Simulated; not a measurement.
# Br_O (+1) in a 72-atom cell of SnO2 (P4_2/mnm), part 2 of 2

One charge state (+1) of a substitutional impurity in SnO2 (P4_2/mnm), run in a cell of 72 host atoms with 1 O taken out and 1 Br put in.

Plane-wave PAW DFT, PBEsol and r2SCAN; relaxation and single points of a defect supercell at fixed charge in a uniform background.

So far: Starting point; Geometry, PBEsol.

## (3) Single point

Level of this step: plane-wave PAW DFT, PBEsol; single point of a charged defect supercell on the structure relaxed with PBEsol; PAW set soft_1.

Defect states can disperse in a cell of this size, so the energy is taken again at a 2×2×2 shifted mesh, on the relaxed structure. This run also reports how far each state near the gap is spread.

The sampling is now a 2×2×2 shifted mesh.

Input file qp1.point/input.yaml:

```yaml
crystal:
  checkpoint: "../qp1.relax.run"
  host: checkpoint
total_charge: 1
basis:
  ecutwfc: 420
  xc_grid: 2
hamiltonian:
  xc: pbesol
  pseudopotentials: { kind: paw, paw: { folder: soft_1 }, xc_functional: pbe }
kpoints:
  mp_grid: { grid: [2, 2, 2], shift: [0.5, 0.5, 0.5] }
scf:
  occupations: { method: fermi_dirac, width: 0.01 }
  max_iter: 60
output:
  forces: true
  eigenvalues: true
  charged_corrections:
    epsilon: [4.6, 4.6, 4.91]
    static_epsilon: [13.48, 13.48, 10.41]
    defect_position: [0.403126, 0.59683, 0.5]
  eigenstates: { localisation: true }
  populations: true
  band_densities: [{ bands: [v1, v1] }, { bands: [c1, c1] }]
  write_density: true
  write_potential: true
  volumetric_format: npy
checkpoint:
  read: "../qp1.relax.run"
  write: "../qp1.point.run"
  compress: false
  write_wavefunctions: false
  write_every: 100000
```

Started as:

```console
dft run input.yaml --threads 4 --pin off --max-ram 7536MiB --backend cpu --events-out ev --progress --plain --runs-dir out
```

Numbers of over 12 decimals in the logs are rounded to 6 here.

Output:

```text
[...]
crystal.checkpoint: the structure is that of <dir>, a `relax` run, at its step 8: its result, under pbesol at a charge of 1 e; 72 atoms read, 0 with a starting moment; crystal.structure_sha256 for this input is
[...]
Crystal: 72 atoms, lattice volume = 876.309 Å³
Basis set: ecut = 420 eV, 17113 PW (Γ), exchange–correlation on 128×128×144 points (8 copies of the dense FFT grid, shifted against one another)
Bands: 384, of which v1, the nominal top of the filled ones, is band 312 counted from 1 (311 counted from 0)
Symmetry: 1 space group operations
[...]
k-points: 4 of 8 (time reversal used)
[...]
SCF iter   6: F=-171903.086723 eV  HF=-171903.086723 eV  |F-HF|=1.75e-10  |Δ(HF+E_count)|=   4.99e-8  Δρ=9.90e-7  dr2=5.82e-9  ethr=1.60e-11  ⟨swp⟩=7.0  Hψ=9872  notcnv=0
SCF 1 converged in 6 iterations: F = -171903.086723 eV  dr2 = 5.82e-9
[...]
SCF converged after 6 iterations
Free energy (F): -171903.086723 eV
[...]
Internal energy: -171903.086723 eV  (E = F + TS)
E sigma→0 (E₀):  -171903.086723 eV
Fermi energy:    10.308549 eV
[...]
--- Forces (eV/Å), atoms counted from 1 ---
  atom   1  Sn     0.00441290     0.00214679     0.00512985
  atom   2  Sn     0.00180825    -0.00266338    -0.00144940
  [... 9 atoms left out ...]
  atom  12  O      0.00345299    -0.01065615     0.00213648
  [... 12 atoms left out ...]
  atom  25  Sn    -0.00363799    -0.00064792     0.00136679
  [... 2 atoms left out ...]
  atom  28  Br    -0.01701168     0.01279196     0.00371918
  [... 1 atom left out ...]
  atom  30  O     -0.00245275    -0.00023933    -0.00447223
  [... 5 atoms left out ...]
  atom  36  O     -0.00464855     0.00450616     0.00395071
  [... 10 atoms left out ...]
  atom  47  O      0.01494060    -0.01412025     0.00018406
  [... 14 atoms left out ...]
  atom  62  Sn     0.00712577    -0.00286513    -0.01483555
  atom  63  O      0.00773853     0.00324990    -0.00212951
  [... 4 atoms left out ...]
  atom  68  Sn     0.00590758    -0.00063748     0.01156347
  atom  69  O      0.00498062     0.00269126    -0.00020322
  [... 3 atoms left out ...]
  max |Σ_I F_I| component: 1.08e-5 eV/Å
[...]
F Makov-Payne    = n/a  (the rows are of the electrons' constant alone; dft place-levels tells what screens the charge)
[...]
--- Band table (eV) ---
[...]
[... further k-points left out ...]
--- Löwdin populations: 72 sites ---
  site symbol       q [e]
     0     Sn     12.2785
     1     Sn     12.2617
  [... 9 atoms left out ...]
    11      O      6.7984
  [... 12 atoms left out ...]
    24     Sn     12.3722
  [... 2 atoms left out ...]
    27     Br      6.8304
  [... 1 atom left out ...]
    29      O      6.7885
  [... 5 atoms left out ...]
    35      O      6.7885
  [... 10 atoms left out ...]
    46      O      6.7834
  [... 14 atoms left out ...]
    61     Sn     12.3815
    62      O      6.7915
  [... 4 atoms left out ...]
    67     Sn     12.3816
    68      O      6.7915
  [... 3 atoms left out ...]
  spilling = 0.004926 (of n_electrons = 624.000000)
--- Band densities, each state counted as filled ---
  window                                       electrons  max residual (eV)  cut levels
  bands: [v1, v1]                               2.000000             2.0e-9           0
  bands: [c1, c1]                               2.000000             1.1e-4           0
```

The job ended after 85 s (4 threads of Intel Xeon Platinum 8223CL at 3.00GHz (Skylake/Cascade Lake), shared host; peak memory 5.5 GiB; 5.4 min of CPU time).

Reading the cycles: dr2 is the Hartree energy of the density residual (eV), the measure of convergence; HF is the Harris–Foulkes estimate of the energy, which meets the free energy F at convergence.

Under PBEsol at a 2×2×2 shifted mesh the largest force component on this structure is 0.02 eV/Å.

From eigenstates.tsv, first k-point; energies on the run's zero. The participation number counts the atoms that a state is spread over, of 72; bands count from 0.

| spin | band | energy (eV) | occupation | participation | largest share on | share |
| --- | --- | --- | --- | --- | --- | --- |
| both | 306 | 8.801 | 2.00 | 30.1 | O23 | 0.07 |
| both | 307 | 8.841 | 2.00 | 32.8 | O57 | 0.07 |
| both | 308 | 8.879 | 2.00 | 24.4 | O18 | 0.11 |
| both | 309 | 8.932 | 2.00 | 18.7 | O27 | 0.14 |
| both | 310 | 8.975 | 2.00 | 23.1 | O12 | 0.12 |
| both | 311 | 9.187 | 2.00 | 40.6 | O16 | 0.05 |
| both | 312 | 11.425 | 0.00 | 69.9 | Sn7 | 0.02 |
| both | 313 | 12.852 | 0.00 | 55.7 | Sn68 | 0.05 |
| both | 314 | 12.943 | 0.00 | 59.4 | Sn50 | 0.03 |
| both | 315 | 13.070 | 0.00 | 64.1 | Sn62 | 0.04 |
| both | 316 | 13.566 | 0.00 | 57.7 | Sn7 | 0.04 |

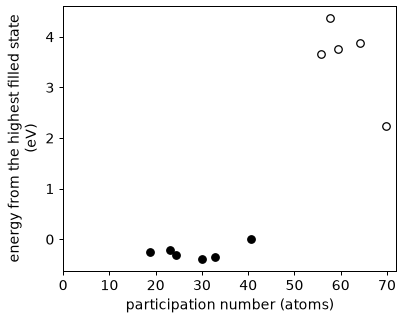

States next to the filling edge at the first k-point: energy against spread. Filled marks are occupied, open marks empty.

Under PBEsol at the first k-point of a 2×2×2 shifted mesh, the highest filled state is spread over 41 of 72 atoms, and the lowest empty one, 2.24 eV above it, is spread over 70 of 72 atoms.

Valence electrons by atom (Löwdin), nearest atoms first, with the excess over far atoms of the same element, which can also hold differences between inequivalent host sites (the log counts sites from 0):

| atom | distance from the centre (Å) | electrons | excess |
| --- | --- | --- | --- |
| Br28 | 0.53 | 6.830 | - |
| Sn62 | 2.35 | 12.382 | 0.114 |
| Sn68 | 2.36 | 12.382 | 0.114 |
| Sn25 | 2.47 | 12.372 | 0.105 |
| O47 | 2.66 | 6.783 | -0.008 |
| O63 | 2.92 | 6.792 | 0.000 |
| O69 | 2.92 | 6.792 | 0.000 |
| O36 | 2.96 | 6.789 | -0.003 |

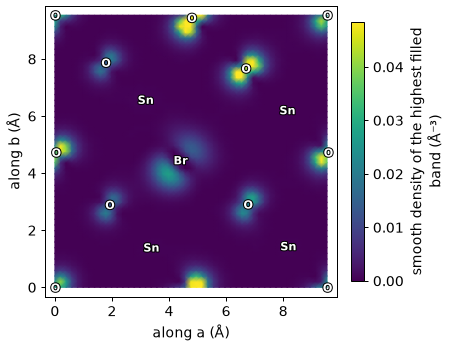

Smooth density of the highest filled band in the ab plane at fractional z = 0.500, through the centre, with atoms of Sn and O and Br within 0.45 Å of it.

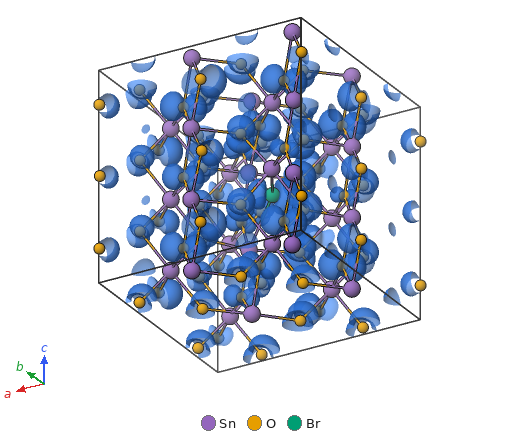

Surface of smooth density of the highest filled band = 0.0071 Å⁻³, which holds about 70 % of the integral of its size. Bonds to atoms that aren't drawn are left out.

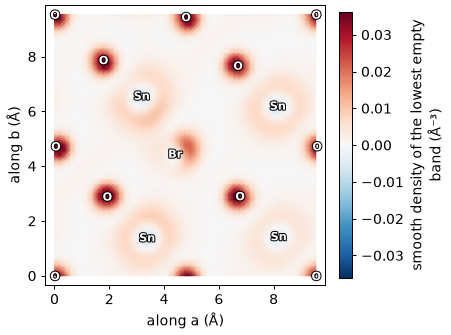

Smooth density of the lowest empty band in the ab plane at fractional z = 0.500, through the centre, with atoms of Sn and O and Br within 0.45 Å of it.

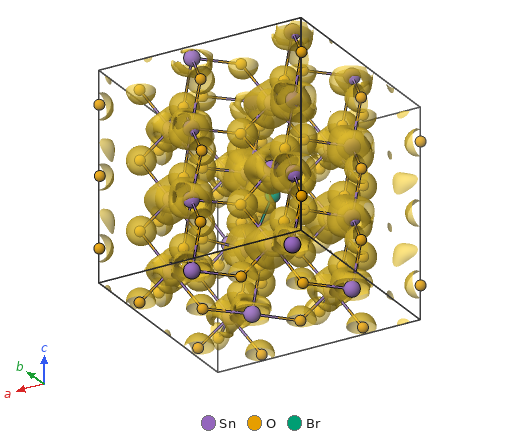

Surface of smooth density of the lowest empty band = 0.0049 Å⁻³, which holds about 50 % of the integral of its size. Bonds to atoms that aren't drawn are left out.

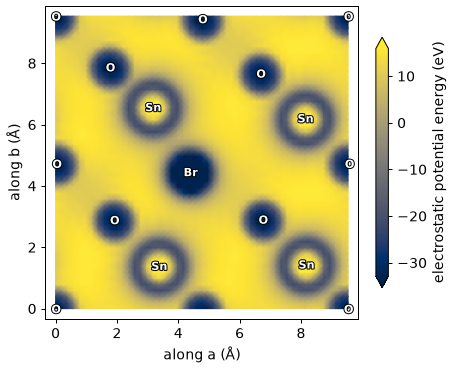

Electrostatic potential energy in the ab plane at fractional z = 0.500, through the centre, with atoms of Sn and O and Br within 0.45 Å of it. With pseudopotentials it is smooth inside the atoms' cores, unlike the true potential.

## (4) Single point, r2SCAN

r2SCAN on the same structure is run to see how far the result rests on the functional, though not on the errors that semilocal functionals share; the sampling changes too, to one point at (¼, ¼, ¼), so differences hold both changes.

The sampling is now one point at (¼, ¼, ¼).

Input file qp1.r2scan/input.yaml:

```yaml
crystal:
  checkpoint: "../qp1.relax.run"
  host: checkpoint
total_charge: 1
basis:
  ecutwfc: 500
  xc_grid: 2
hamiltonian:
  xc: r2scan
  pseudopotentials: { kind: paw, paw: { folder: soft_1 } }
kpoints:
  mp_grid: { grid: [1, 1, 1], shift: [0.25, 0.25, 0.25] }
scf:
  occupations: { method: fermi_dirac, width: 0.01 }
  max_iter: 60
output:
  forces: true
  eigenvalues: true
  charged_corrections:
    epsilon: [4.6, 4.6, 4.91]
    static_epsilon: [13.48, 13.48, 10.41]
    defect_position: [0.403126, 0.59683, 0.5]
checkpoint:
  write: "../qp1.r2scan.run"
  compress: false
  write_wavefunctions: false
  write_every: 100000
```

Output:

```text
[...]
Crystal: 72 atoms, lattice volume = 876.309 Å³
Basis set: ecut = 500 eV, 22255 PW (Γ), exchange–correlation on 144×144×144 points (8 copies of the dense FFT grid, shifted against one another)
Bands: 384, of which v1, the nominal top of the filled ones, is band 312 counted from 1 (311 counted from 0)
Symmetry: 1 space group operations
[...]
k-points: 1
[...]
SCF iter   1: F=—  HF=-174467.721369 eV  |F-HF|=—  |Δ(HF+E_count)|=         —  Δρ=8.51e-2  dr2=5.14e1  dr2_τ=6.15e0  ethr=3.10e-3  ⟨swp⟩=5.0  Hψ=1390  notcnv=0  defer=50
[...]
SCF iter   3: F=—  HF=-174463.138485 eV  |F-HF|=—  |Δ(HF+E_count)|=    1.42e0  Δρ=1.38e-2  dr2=1.33e0  dr2_τ=9.84e-2  ethr=1.29e-3  ⟨swp⟩=3.0  Hψ=632  notcnv=0  defer=45
[...]
Fermi energy:    10.361432 eV
[...]
--- Forces (eV/Å), atoms counted from 1 ---
  atom   1  Sn     0.01909765    -0.00508066     0.00975791
  atom   2  Sn    -0.01581992     0.02053527    -0.00095704
  [... 9 atoms left out ...]
  atom  12  O      0.01424847    -0.00690402    -0.05621365
  [... 12 atoms left out ...]
  atom  25  Sn    -0.07519762    -0.02376658     0.00116410
  [... 2 atoms left out ...]
  atom  28  Br     0.16886373     0.18959989    -0.00054472
  [... 1 atom left out ...]
  atom  30  O     -0.01717344     0.03587028     0.01614098
  [... 5 atoms left out ...]
  atom  36  O     -0.01935058     0.03740489    -0.01819654
  [... 10 atoms left out ...]
  atom  47  O      0.03635759    -0.03947353    -0.00062070
  [... 14 atoms left out ...]
  atom  62  Sn    -0.01078181    -0.01384789    -0.06637313
  atom  63  O     -0.01998499    -0.06438427    -0.00719737
  [... 4 atoms left out ...]
  atom  68  Sn    -0.01216904    -0.01261940     0.06411021
  atom  69  O     -0.02119523    -0.06450159     0.00868905
  [... 3 atoms left out ...]
  max |Σ_I F_I| component: 2.38e-3 eV/Å
[...]
--- Band table (eV) ---
[...]
[key lines of the parts left out:]
SCF converged after 10 iterations
Free energy (F): -174463.251486 eV
```

Elapsed: 30 s, on 4 threads; peak memory 2.6 GiB.

Under r2SCAN at one point at (¼, ¼, ¼) the largest force component on this structure is 0.19 eV/Å, so it isn't at rest in these settings. Filled and empty levels lie 2.94 eV apart, against 2.24 eV under PBEsol at the same k-points.

From the caveats of place-levels on the PBEsol run of this state at a 2×2×2 shifted mesh, each cut to its opening words:

- charge +1: it parts from the run at its places by a charge that spreads by about 4.2 Å along one vector (1.7 Å or more is wide), by its potential at epsilon [4.6, 4.6, [...]
- charge +1: its displacements don't fall off away from the defect: farther atoms stand 0.07 Å off the host's places

## (5) Outcome

```json
{
 "charge": "+1",
 "total moment": "none, the run has no spin polarisation",
 "energy gained in the first finished relaxation of this state as set up": "8.64 eV, from the randomly displaced start",
 "largest displacement from the ideal sites (PBEsol)": "0.53 Å",
 "neighbours of Br28 (PBEsol)": "Sn 2.44, Sn 2.50, Sn 2.50, O 2.77, O 2.77, O 2.78, O 2.78 Å",
 "move of Br28 off its site": "0.53 Å",
 "highest filled state at the first k-point": "spread over 41 of 72 atoms",
 "lowest empty state at the first k-point": "2.24 eV above it, spread over 70 of 72 atoms"
}
```

**Reading.** At charge +1 the cell relaxes by 8.64 eV from its start (a figure that depends in part on that start) in its first finished relaxation; after the last one (PBEsol) atoms stand up to 0.53 Å from the ideal sites; at the first k-point the highest filled state is spread over 41 of 72 atoms and the lowest empty one lies 2.24 eV above it. place-levels (PBEsol) holds charge +1 at 0 μB, and puts (+1/0) at 0.93 eV (with band filling) above the valence top, with a gap of 0.92 eV. The energy fell by 8.641 eV from the randomly displaced start; against the sites as typed, Br28 ends farthest off, by 0.53 Å, once the mean shift is taken out. Against a neutral run at the same places, place-levels reads the difference in charge as wide (4.16 Å where it is widest against the cell, wide from 1.65 Å); the carrier so read can be that of either run. Keep in mind: PBEsol makes the gap too small and tends to spread out bound carriers; spin–orbit coupling, which can matter with heavy atoms, is left out.

[Logs are printed without paths, hosts, clocks, repeated set-up lines and the standing remarks that a program may print on its own settings, such as how far it seeks lower states.]

[Hosts, paths, dates, database ids (printed as entryN), source tags and the programs' standing remarks are cut or masked in the printed files.]

[A defect's name tells the site on which it was built; relaxed atoms can leave that site.]

[For some hosts the program warned that the k-mesh of the response run may be too coarse for force constants and the static dielectric constant; such warnings are not shown here.]
